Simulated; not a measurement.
## Geometry relaxation, with input and output: Hf2AgSi2O8 (charge +1) (part 1 of 2)

Hf2AgSi2O8 (defect cell, 13 atoms in the cell, total charge +1), computed with DFT PBEsol, scalar-relativistic, plane waves, PAW, PAW set soft_1, no spin polarisation.

The structure derives from an entry of the Crystallography Open Database.

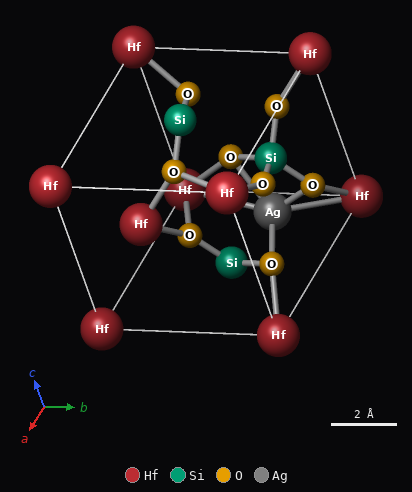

The structure as given in the input (ball-and-stick view of the cell of the calculation, seen at an oblique angle).

The input:
```yaml
crystal:
  lattice:
    - [-3.2915036035, 3.2915036035, 2.9835443046]
    - [3.2915036035, -3.2915036035, 2.9835443046]
    - [3.2915036035, 3.2915036035, -2.9835443046]
  atoms:
    - { symbol: Hf, position: [0.75, 0.25, 0.5] }
    - { symbol: Hf, position: [0.0, 0.0, 0.0] }
    - { symbol: Si, position: [0.25, 0.75, 0.5] }
    - { symbol: Si, position: [0.5, 0.5, 0.0] }
    - { symbol: O, position: [0.1333129343, 0.3180978679, 0.8152150664] }
    - { symbol: O, position: [0.0680978679, 0.7528828015, 0.6847849336] }
    - { symbol: O, position: [0.5028828015, 0.3180978679, 0.1847849336] }
    - { symbol: O, position: [0.0680978679, 0.3833129343, 0.3152150664] }
    - { symbol: O, position: [0.6166870657, 0.9319021321, 0.6847849336] }
    - { symbol: O, position: [0.6819021321, 0.8666870657, 0.1847849336] }
    - { symbol: O, position: [0.2471171985, 0.9319021321, 0.3152150664] }
    - { symbol: O, position: [0.6819021321, 0.4971171985, 0.8152150664] }
    - { symbol: Ag, position: [0.2129083705, 0.6204249629, 0.0833333333] }
total_charge: 1
basis:
  ecutwfc: 420
kpoints:
  mp_grid: { grid: [4, 4, 4] }
hamiltonian:
  xc: pbesol
  pseudopotentials: { kind: paw, paw: { folder: soft_1 } }
scf:
  occupations: { method: gaussian, width: 0.05 }
output:
  forces: true
  stress: true
  eigenvalues: true
  write_density: true
  write_potential: true
  elf: true
  volumetric_format: npy
relax:
  adjacent_minimum: "off"
  f_tol: 0.03
  max_steps: 40
```

Machine: 4 threads of Arm Neoverse N1, 98 GiB of memory available, shared host.

Launch command:
```bash
dft run input.yaml --threads 4 --pin off --max-ram 8192MiB --backend cpu --events-out ev --progress --plain --runs-dir out
```

The program's output:
```
Warning: [file] the record states the generating functional pbe (its physics header spells it `PBE`), which answers neither for hamiltonian.xc's functional nor for the pbesol family's — results may be inconsistent (PPs are generated against a specific XC)
Warning: [file] the record states the generating functional pbe (its physics header spells it `PBE`), which answers neither for hamiltonian.xc's functional nor for the pbesol family's — results may be inconsistent (PPs are generated against a specific XC)
Warning: [file] the record states the generating functional pbe (its physics header spells it `PBE`), which answers neither for hamiltonian.xc's functional nor for the pbesol family's — results may be inconsistent (PPs are generated against a specific XC)
Warning: [file] the record states the generating functional pbe (its physics header spells it `PBE`), which answers neither for hamiltonian.xc's functional nor for the pbesol family's — results may be inconsistent (PPs are generated against a specific XC)
Warning: output.stress: scf.convergence.dr2_threshold = 1e-7 eV (the SCF's general default) is looser than the 1.3e-9 eV advised for a printed stress (1e-10 eV for each atom of the cell: 13). What an SCF threshold leaves in a stress goes as its square root, and in the free energy as the threshold itself, and one threshold admits the most on a small cell: of the crystals measured, under no hybrid functional and no lock of the moments, on runs that ended without the residual-converged pass, on stresses that held no estimate of that error, the worst erred by over 100 MPa in a component at 1e-7 eV an atom and by under 5 at 1e-10. Every solve of this run answers to scf.convergence.dr2_threshold, and the tensor of one is reported: a single SCF on the reported geometry and on this run's grids (its basis.xc_grid and basis.ecutrho_ratio typed), with scf.convergence.dr2_threshold at 1.3e-9 eV or tighter, prints it and tightens no other solve. Else set scf.convergence.dr2_threshold to 1.3e-9 eV or tighter. The threshold is an SCF's pass mark: one that does not reach it within its budget of iterations ends unconverged, or closes short of it on a stop that the run arms, and scf.convergence.dr2_threshold's page says what that costs each kind of run
Engine: dft, aarch64-unknown-linux-gnu
Pseudopotentials: kind: paw
Pseudopotential: Hf, paw, valence charge 26, recommended cutoff 420 eV (normal), [file]
Pseudopotential: Si, paw, valence charge 4, recommended cutoff 420 eV (normal), [file]
Pseudopotential: O, paw, valence charge 6, recommended cutoff 420 eV (normal), [file]
Pseudopotential: Ag, paw, valence charge 19, recommended cutoff 420 eV (normal), [file]
Functional definition: PBEsol
  exchange = pbesol_x
  correlation = pbesol_c
Crystal: 13 atoms, lattice volume = 129.295 Å³
Basis set: ecut = 420 eV, 2529 PW (Γ), exchange–correlation on 80×80×80 points (8 copies of the dense FFT grid, shifted against one another)
Bands: 76, of which v1, the nominal top of the filled ones, is band 63 counted from 1 (62 counted from 0)
Symmetry: 1 space group operations
Space group: P1 (ITA 1), of the structure as read, at distance tolerance 5.1e-5 Å
k-points: 36 of 64 (time reversal used)
Non-local potential: Hf, projectors of the file, l = 0: 3, l = 1: 2, l = 2: 2, l = 3: 3
Non-local potential: Si, projectors of the file, l = 0: 2, l = 1: 2, l = 2: 1
Non-local potential: O, projectors of the file, l = 0: 2, l = 1: 2, l = 2: 1
Non-local potential: Ag, projectors of the file, l = 0: 3, l = 1: 2, l = 2: 2, l = 3: 1
PAW form: soft (Blöchl's): semilocal exchange-correlation on the pseudo side does not see the compensation charge
PAW frozen core: Hf, regenerated for the run's functional, and the local potential with it (the file was generated under x = pbe(κ = 0.804, μ = 0.2195149727645171), c = pbe(β = 0.06672455060314922))
PAW frozen core: Si, regenerated for the run's functional, and the local potential with it (the file was generated under x = pbe(κ = 0.804, μ = 0.2195149727645171), c = pbe(β = 0.06672455060314922))
PAW frozen core: O, regenerated for the run's functional, and the local potential with it (the file was generated under x = pbe(κ = 0.804, μ = 0.2195149727645171), c = pbe(β = 0.06672455060314922))
PAW frozen core: Ag, regenerated for the run's functional, and the local potential with it (the file was generated under x = pbe(κ = 0.804, μ = 0.2195149727645171), c = pbe(β = 0.06672455060314922))
PAW one-centre angular grid: Hf, 590 points (default); XC on 64 Gauss nodes
PAW one-centre angular grid: Si, 110 points (default); XC on 64 Gauss nodes
PAW one-centre angular grid: O, 110 points (default); XC on 64 Gauss nodes
PAW one-centre angular grid: Ag, 590 points (default); XC on 64 Gauss nodes
Initial density: superposition of atomic densities (chi_scale 0.1, normalization cell, long waves kept (reshape's long-wave potential 0.03 eV rms))
Initial wavefunctions: pseudopotential atomic-orbital guess
Functional: x = pbesol(κ = 0.804, μ = 0.12345679012345678), c = pbesol(β = 0.046)
SCF iter   1: F=—  HF=-44483.042367 eV  |F-HF|=—  |Δ(HF+E_count)|=         —  Δρ=1.39e-1  dr2=3.72e1  ethr=3.10e-3  ⟨swp⟩=6.0  Hψ=10511  notcnv=0
preconditioner: auto → Resta (q_TF=auto, 2.717 Å⁻¹)  ε∞=5.3  [insulator: Δε(μ)=0.932 eV  Ē_g=15.961 eV  σ=0.050 eV  W_gap=1.00  n_scr=46 (ndim 8)  ℏωp=33.0 eV  f_vac=0.000  D(μ)=0.00/eV (n_scr^D=0)  ε∞_Penn≈5.3]
SCF iter   2: F=—  HF=-44474.351078 eV  |F-HF|=—  |Δ(HF+E_count)|=    8.69e0  Δρ=6.37e-2  dr2=9.49e0  ethr=3.10e-3  ⟨swp⟩=3.0  Hψ=5912  notcnv=0  defer=212
SCF iter   3: F=—  HF=-44471.599887 eV  |F-HF|=—  |Δ(HF+E_count)|=    2.75e0  Δρ=2.26e-2  dr2=1.23e0  ethr=3.10e-3  ⟨swp⟩=3.3  Hψ=5361  notcnv=0  defer=211
SCF iter   4: F=—  HF=-44470.921034 eV  |F-HF|=—  |Δ(HF+E_count)|=   6.79e-1  Δρ=1.42e-2  dr2=2.56e-1  ethr=9.74e-4  ⟨swp⟩=4.0  Hψ=5606  notcnv=0  defer=211
SCF iter   5: F=—  HF=-44470.933839 eV  |F-HF|=—  |Δ(HF+E_count)|=   1.28e-2  Δρ=5.22e-3  dr2=2.66e-2  ethr=2.03e-4  ⟨swp⟩=3.8  Hψ=5714  notcnv=0  defer=183
SCF iter   6: F=—  HF=-44470.929047 eV  |F-HF|=—  |Δ(HF+E_count)|=   4.79e-3  Δρ=1.16e-3  dr2=2.39e-3  ethr=2.11e-5  ⟨swp⟩=2.0  Hψ=4889  notcnv=0  defer=183
SCF iter   7: F=—  HF=-44470.929872 eV  |F-HF|=—  |Δ(HF+E_count)|=   8.25e-4  Δρ=5.14e-4  dr2=4.66e-4  ethr=1.90e-6  ⟨swp⟩=2.0  Hψ=4924  notcnv=0  defer=183
SCF iter   8: F=—  HF=-44470.930085 eV  |F-HF|=—  |Δ(HF+E_count)|=   2.13e-4  Δρ=2.42e-4  dr2=6.33e-5  ethr=3.70e-7  ⟨swp⟩=2.0  Hψ=4713  notcnv=0  defer=183
SCF iter   9: F=-44470.930077 eV  HF=-44470.930078 eV  |F-HF|=1.66e-6  |Δ(HF+E_count)|=   6.39e-6  Δρ=5.65e-5  dr2=4.09e-6  ethr=1.79e-8  ⟨swp⟩=20.1  Hψ=31877  notcnv=0
SCF 1 converged in 9 iterations: F = -44470.930077 eV  dr2 = 4.09e-6
  greatest PAW one-centre occupation: 1.001 electrons in one spin orbital (limit 2), on the Ag atom at site 12 (counted from 0), in its partial waves of l = 1
relax step   1: F+E_penalty+E_count = -44470.93007659 eV  Δ(F+E_penalty+E_count) = +0.000e0 eV  max|allowed force component| = 1.530e1 eV/Å  Δτ_max = 0.0000 Å  (9 SCF iters, dr2 threshold 2.25e-5 eV, accepted)
Initial density: handed on by an earlier stage of this run
Initial wavefunctions: those handed on with the density
iter 1 solved again at ethr=5.38e-4 eV; its pass at ethr=3.10e-3 eV (dr2=6.78e-1 eV) is discarded
SCF iter   1: F=—  HF=-44475.849518 eV  |F-HF|=—  |Δ(HF+E_count)|=         —  Δρ=2.98e-2  dr2=6.80e-1  ethr=5.38e-4  ⟨swp⟩=1.0  Hψ=11191  notcnv=0  defer=178
preconditioner: auto → Resta (q_TF=auto, 2.717 Å⁻¹)  ε∞=5.2  [insulator: Δε(μ)=3.148 eV  Ē_g=17.022 eV  σ=0.050 eV  W_gap=1.00  n_scr=46 (ndim 8)  ℏωp=34.9 eV  f_vac=0.035  D(μ)=0.00/eV (n_scr^D=0)  ε∞_Penn≈5.2]
SCF iter   2: F=—  HF=-44475.666252 eV  |F-HF|=—  |Δ(HF+E_count)|=   1.83e-1  Δρ=1.23e-2  dr2=1.03e-1  ethr=5.38e-4  ⟨swp⟩=2.9  Hψ=4422  notcnv=0  defer=178
SCF iter   3: F=—  HF=-44475.645929 eV  |F-HF|=—  |Δ(HF+E_count)|=   2.03e-2  Δρ=4.49e-3  dr2=1.25e-2  ethr=8.19e-5  ⟨swp⟩=3.0  Hψ=5219  notcnv=0  defer=178
SCF iter   4: F=—  HF=-44475.646891 eV  |F-HF|=—  |Δ(HF+E_count)|=   9.62e-4  Δρ=1.64e-3  dr2=2.27e-3  ethr=9.93e-6  ⟨swp⟩=2.0  Hψ=4892  notcnv=0  defer=179
SCF iter   5: F=—  HF=-44475.646767 eV  |F-HF|=—  |Δ(HF+E_count)|=   1.23e-4  Δρ=4.50e-4  dr2=2.05e-4  ethr=1.80e-6  ⟨swp⟩=2.1  Hψ=4780  notcnv=0  defer=179
SCF iter   6: F=—  HF=-44475.646615 eV  |F-HF|=—  |Δ(HF+E_count)|=   1.52e-4  Δρ=2.16e-4  dr2=5.72e-5  ethr=1.63e-7  ⟨swp⟩=2.0  Hψ=4870  notcnv=0  defer=176
SCF iter   7: F=—  HF=-44475.646627 eV  |F-HF|=—  |Δ(HF+E_count)|=   1.21e-5  Δρ=1.16e-4  dr2=1.70e-5  ethr=4.54e-8  ⟨swp⟩=18.2  Hψ=30502  notcnv=0
SCF iter   8: F=-44475.646624 eV  HF=-44475.646624 eV  |F-HF|=2.28e-7  |Δ(HF+E_count)|=   3.41e-6  Δρ=3.35e-5  dr2=1.38e-6  ethr=1.35e-8  ⟨swp⟩=12.8  Hψ=27350  notcnv=0
SCF 2 converged in 8 iterations: F = -44475.646624 eV  dr2 = 1.38e-6
  greatest PAW one-centre occupation: 1.001 electrons in one spin orbital (limit 2), on the Ag atom at site 12 (counted from 0), in its partial waves of l = 0
relax step   2: F+E_penalty+E_count = -44475.64662391 eV  Δ(F+E_penalty+E_count) = -4.717e0 eV  max|allowed force component| = 5.170e0 eV/Å  Δτ_max = 0.1968 Å  (8 SCF iters, dr2 threshold 1.00e-4 eV, accepted)
iter 1 solved again at ethr=4.31e-4 eV; its pass at ethr=3.10e-3 eV (dr2=5.43e-1 eV) is discarded
SCF iter   1: F=—  HF=-44477.043911 eV  |F-HF|=—  |Δ(HF+E_count)|=         —  Δρ=2.25e-2  dr2=5.48e-1  ethr=4.31e-4  ⟨swp⟩=1.0  Hψ=10301  notcnv=0  defer=186
preconditioner: auto → Resta (q_TF=auto, 2.717 Å⁻¹)  ε∞=5.3  [insulator: Δε(μ)=3.208 eV  Ē_g=16.880 eV  σ=0.050 eV  W_gap=1.00  n_scr=46 (ndim 8)  ℏωp=34.9 eV  f_vac=0.034  D(μ)=0.00/eV (n_scr^D=0)  ε∞_Penn≈5.3]
SCF iter   2: F=—  HF=-44476.900106 eV  |F-HF|=—  |Δ(HF+E_count)|=   1.44e-1  Δρ=9.63e-3  dr2=9.45e-2  ethr=4.31e-4  ⟨swp⟩=2.0  Hψ=4956  notcnv=0  defer=186
SCF iter   3: F=—  HF=-44476.876443 eV  |F-HF|=—  |Δ(HF+E_count)|=   2.37e-2  Δρ=3.36e-3  dr2=1.23e-2  ethr=7.50e-5  ⟨swp⟩=2.0  Hψ=5273  notcnv=0  defer=185
SCF iter   4: F=—  HF=-44476.874593 eV  |F-HF|=—  |Δ(HF+E_count)|=   1.85e-3  Δρ=1.09e-3  dr2=1.69e-3  ethr=9.75e-6  ⟨swp⟩=2.0  Hψ=3876  notcnv=0  defer=185
SCF iter   5: F=—  HF=-44476.874391 eV  |F-HF|=—  |Δ(HF+E_count)|=   2.02e-4  Δρ=4.66e-4  dr2=2.63e-4  ethr=1.34e-6  ⟨swp⟩=2.0  Hψ=4603  notcnv=0  defer=185
SCF iter   6: F=—  HF=-44476.874239 eV  |F-HF|=—  |Δ(HF+E_count)|=   1.52e-4  Δρ=2.08e-4  dr2=6.04e-5  ethr=2.08e-7  ⟨swp⟩=2.0  Hψ=4783  notcnv=0  defer=185
SCF iter   7: F=—  HF=-44476.874248 eV  |F-HF|=—  |Δ(HF+E_count)|=   8.78e-6  Δρ=1.24e-4  dr2=1.87e-5  ethr=4.79e-8  ⟨swp⟩=17.9  Hψ=30302  notcnv=0
SCF iter   8: F=-44476.874244 eV  HF=-44476.874244 eV  |F-HF|=4.19e-7  |Δ(HF+E_count)|=   3.85e-6  Δρ=3.23e-5  dr2=1.24e-6  ethr=1.48e-8  ⟨swp⟩=12.1  Hψ=26920  notcnv=0
SCF 3 converged in 8 iterations: F = -44476.874244 eV  dr2 = 1.24e-6
relax step   3: F+E_penalty+E_count = -44476.87424421 eV  Δ(F+E_penalty+E_count) = -1.228e0 eV  max|allowed force component| = 1.505e0 eV/Å  Δτ_max = 0.2000 Å  (8 SCF iters, dr2 threshold 1.00e-4 eV, accepted)
SCF iter   1: F=—  HF=-44477.135409 eV  |F-HF|=—  |Δ(HF+E_count)|=         —  Δρ=1.36e-2  dr2=1.54e-1  ethr=2.17e-3  ⟨swp⟩=4.0  Hψ=6418  notcnv=0  defer=203
preconditioner: auto → Resta (q_TF=auto, 2.717 Å⁻¹)  ε∞=5.3  [insulator: Δε(μ)=2.968 eV  Ē_g=16.742 eV  σ=0.050 eV  W_gap=1.00  n_scr=46 (ndim 8)  ℏωp=34.9 eV  f_vac=0.031  D(μ)=0.00/eV (n_scr^D=0)  ε∞_Penn≈5.3]
SCF iter   2: F=—  HF=-44477.094087 eV  |F-HF|=—  |Δ(HF+E_count)|=   4.13e-2  Δρ=6.24e-3  dr2=3.24e-2  ethr=1.22e-4  ⟨swp⟩=2.9  Hψ=5348  notcnv=0  defer=203
SCF iter   3: F=—  HF=-44477.087091 eV  |F-HF|=—  |Δ(HF+E_count)|=   7.00e-3  Δρ=2.11e-3  dr2=3.43e-3  ethr=2.58e-5  ⟨swp⟩=2.0  Hψ=4850  notcnv=0  defer=203
SCF iter   4: F=—  HF=-44477.086912 eV  |F-HF|=—  |Δ(HF+E_count)|=   1.79e-4  Δρ=8.25e-4  dr2=6.36e-4  ethr=2.72e-6  ⟨swp⟩=2.0  Hψ=4567  notcnv=0  defer=203
SCF iter   5: F=—  HF=-44477.086819 eV  |F-HF|=—  |Δ(HF+E_count)|=   9.33e-5  Δρ=2.06e-4  dr2=4.37e-5  ethr=7.94e-8  ⟨swp⟩=16.5  Hψ=29312  notcnv=0
SCF iter   6: F=—  HF=-44477.086788 eV  |F-HF|=—  |Δ(HF+E_count)|=   3.11e-5  Δρ=1.12e-4  dr2=1.19e-5  ethr=3.47e-8  ⟨swp⟩=14.1  Hψ=32105  notcnv=0
SCF iter   7: F=-44477.086793 eV  HF=-44477.086795 eV  |F-HF|=1.71e-6  |Δ(HF+E_count)|=   6.57e-6  Δρ=5.53e-5  dr2=3.21e-6  ethr=9.45e-9  ⟨swp⟩=12.2  Hψ=27193  notcnv=0
SCF 4 converged in 7 iterations: F = -44477.086793 eV  dr2 = 3.21e-6
relax step   4: F+E_penalty+E_count = -44477.08679289 eV  Δ(F+E_penalty+E_count) = -2.125e-1 eV  max|allowed force component| = 3.306e-1 eV/Å  Δτ_max = 0.0897 Å  (7 SCF iters, dr2 threshold 1.00e-4 eV, accepted)
SCF iter   1: F=—  HF=-44477.103404 eV  |F-HF|=—  |Δ(HF+E_count)|=         —  Δρ=6.72e-3  dr2=3.70e-2  ethr=4.70e-4  ⟨swp⟩=4.0  Hψ=6255  notcnv=0  defer=203
preconditioner: auto → Resta (q_TF=auto, 2.717 Å⁻¹)  ε∞=5.3  [insulator: Δε(μ)=2.981 eV  Ē_g=16.743 eV  σ=0.050 eV  W_gap=1.00  n_scr=46 (ndim 8)  ℏωp=34.9 eV  f_vac=0.029  D(μ)=0.00/eV (n_scr^D=0)  ε∞_Penn≈5.3]
SCF iter   2: F=—  HF=-44477.095970 eV  |F-HF|=—  |Δ(HF+E_count)|=   7.43e-3  Δρ=3.51e-3  dr2=1.05e-2  ethr=2.94e-5  ⟨swp⟩=2.0  Hψ=3438  notcnv=0  defer=203
SCF iter   3: F=—  HF=-44477.093994 eV  |F-HF|=—  |Δ(HF+E_count)|=   1.98e-3  Δρ=1.11e-3  dr2=1.10e-3  ethr=8.31e-6  ⟨swp⟩=2.8  Hψ=4626  notcnv=0  defer=203
SCF iter   4: F=—  HF=-44477.093790 eV  |F-HF|=—  |Δ(HF+E_count)|=   2.04e-4  Δρ=3.79e-4  dr2=1.64e-4  ethr=8.73e-7  ⟨swp⟩=2.0  Hψ=4379  notcnv=0  defer=203
SCF iter   5: F=—  HF=-44477.093762 eV  |F-HF|=—  |Δ(HF+E_count)|=   2.84e-5  Δρ=1.31e-4  dr2=2.15e-5  ethr=1.30e-7  ⟨swp⟩=2.0  Hψ=4746  notcnv=0  defer=203
SCF iter   6: F=-44477.093760 eV  HF=-44477.093759 eV  |F-HF|=7.52e-7  |Δ(HF+E_count)|=   2.48e-6  Δρ=6.70e-5  dr2=4.49e-6  ethr=5.42e-9  ⟨swp⟩=18.2  Hψ=28964  notcnv=0
SCF 5 converged in 6 iterations: F = -44477.093760 eV  dr2 = 4.49e-6
relax step   5: F+E_penalty+E_count = -44477.09375978 eV  Δ(F+E_penalty+E_count) = -6.967e-3 eV  max|allowed force component| = 3.723e-1 eV/Å  Δτ_max = 0.0760 Å  (6 SCF iters, dr2 threshold 6.83e-6 eV, accepted)
SCF iter   1: F=—  HF=-44477.110562 eV  |F-HF|=—  |Δ(HF+E_count)|=         —  Δρ=3.23e-3  dr2=9.23e-3  ethr=5.02e-5  ⟨swp⟩=3.1  Hψ=5840  notcnv=0  defer=201
preconditioner: auto → Resta (q_TF=auto, 2.717 Å⁻¹)  ε∞=5.3  [insulator: Δε(μ)=2.981 eV  Ē_g=16.745 eV  σ=0.050 eV  W_gap=1.00  n_scr=46 (ndim 8)  ℏωp=34.9 eV  f_vac=0.029  D(μ)=0.00/eV (n_scr^D=0)  ε∞_Penn≈5.3]
SCF iter   2: F=—  HF=-44477.108448 eV  |F-HF|=—  |Δ(HF+E_count)|=   2.11e-3  Δρ=1.55e-3  dr2=2.07e-3  ethr=7.33e-6  ⟨swp⟩=2.0  Hψ=3423  notcnv=0  defer=200
SCF iter   3: F=—  HF=-44477.108012 eV  |F-HF|=—  |Δ(HF+E_count)|=   4.36e-4  Δρ=5.11e-4  dr2=2.15e-4  ethr=1.64e-6  ⟨swp⟩=2.0  Hψ=4854  notcnv=0  defer=200
SCF iter   4: F=—  HF=-44477.107994 eV  |F-HF|=—  |Δ(HF+E_count)|=   1.84e-5  Δρ=2.08e-4  dr2=4.32e-5  ethr=1.70e-7  ⟨swp⟩=2.0  Hψ=4695  notcnv=0  defer=200
SCF iter   5: F=-44477.107976 eV  HF=-44477.107981 eV  |F-HF|=4.92e-6  |Δ(HF+E_count)|=   1.31e-5  Δρ=6.41e-5  dr2=4.76e-6  ethr=6.87e-9  ⟨swp⟩=16.0  Hψ=27351  notcnv=0
SCF 6 converged in 5 iterations: F = -44477.107976 eV  dr2 = 4.76e-6
relax step   6: F+E_penalty+E_count = -44477.10797569 eV  Δ(F+E_penalty+E_count) = -1.422e-2 eV  max|allowed force component| = 1.763e-2 eV/Å  Δτ_max = 0.0291 Å  (5 SCF iters, dr2 threshold 8.66e-6 eV, accepted)
iter 1 solved again at ethr=3.78e-9 eV; its pass at ethr=3.10e-3 eV (dr2=4.76e-6 eV) is discarded
SCF iter   1: F=—  HF=-44477.107991 eV  |F-HF|=—  |Δ(HF+E_count)|=         —  Δρ=6.41e-5  dr2=4.76e-6  ethr=3.78e-9  ⟨swp⟩=1.0  Hψ=6624  notcnv=0
preconditioner: auto → Resta (q_TF=auto, 2.717 Å⁻¹)  ε∞=5.3  [insulator: Δε(μ)=2.981 eV  Ē_g=16.744 eV  σ=0.050 eV  W_gap=1.00  n_scr=46 (ndim 8)  ℏωp=34.9 eV  f_vac=0.029  D(μ)=0.00/eV (n_scr^D=0)  ε∞_Penn≈5.3]
SCF iter   2: F=—  HF=-44477.107979 eV  |F-HF|=—  |Δ(HF+E_count)|=   1.16e-5  Δρ=3.22e-5  dr2=1.30e-6  ethr=3.78e-9  ⟨swp⟩=2.0  Hψ=4700  notcnv=0
SCF iter   3: F=—  HF=-44477.107979 eV  |F-HF|=—  |Δ(HF+E_count)|=   5.48e-8  Δρ=2.04e-5  dr2=5.85e-7  ethr=1.03e-9  ⟨swp⟩=2.0  Hψ=3041  notcnv=0
SCF iter   4: F=—  HF=-44477.107980 eV  |F-HF|=—  |Δ(HF+E_count)|=   1.72e-7  Δρ=1.09e-5  dr2=1.36e-7  ethr=4.64e-10  ⟨swp⟩=2.0  Hψ=4105  notcnv=0
SCF iter   5: F=-44477.107980 eV  HF=-44477.107980 eV  |F-HF|=3.63e-9  |Δ(HF+E_count)|=   1.39e-8  Δρ=2.65e-6  dr2=8.36e-9  ethr=7.94e-11  ⟨swp⟩=9.8  Hψ=19387  notcnv=0
SCF 7 converged in 5 iterations: F = -44477.107980 eV  dr2 = 8.36e-9
relax step   7: F+E_penalty+E_count = -44477.10797951 eV  Δ(F+E_penalty+E_count) = -3.823e-6 eV  max|allowed force component| = 1.789e-2 eV/Å  Δτ_max = 0.0000 Å  (5 SCF iters, accepted)
```

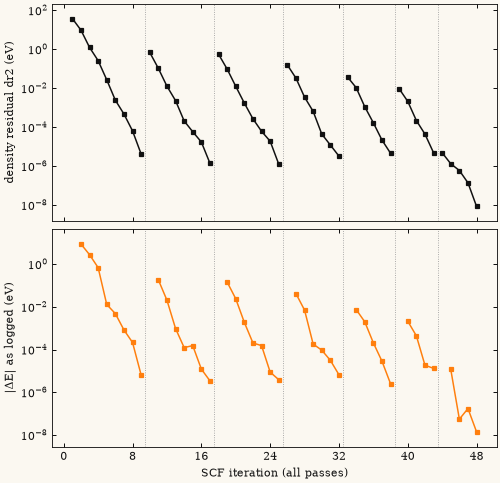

Convergence of the self-consistent field: density residual dr2 and size of the energy change against the SCF iteration. The dotted lines part the SCF passes of the relaxation: geometry steps, rejected trials and re-solves on a re-selected basis. The 7 passes take 5 to 9 iterations each, 48 in all.

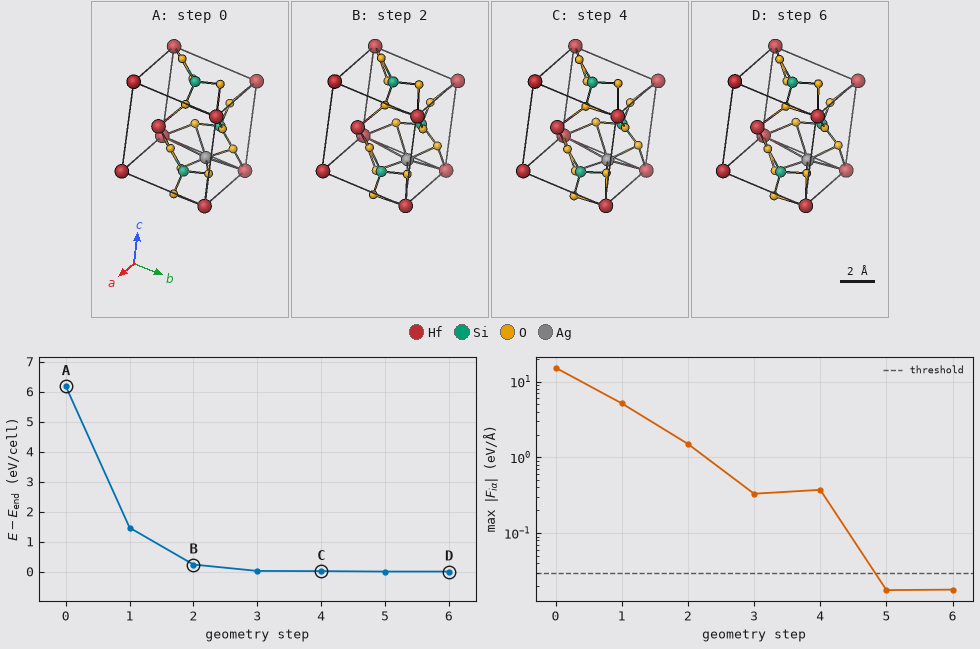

Frames of the relaxation (ball-and-stick view of the cell of the calculation, with bonded neighbours outside it, seen at an oblique angle) above the curves, on which the letters mark them (the first geometry is step 0 here and step 1 in the log).

Cost: the PBEsol relaxation behind this (13 atoms in its input) took 3.2 min of wall time on 4 threads of Arm Neoverse N1. The machine was shared, and the program was a development build.
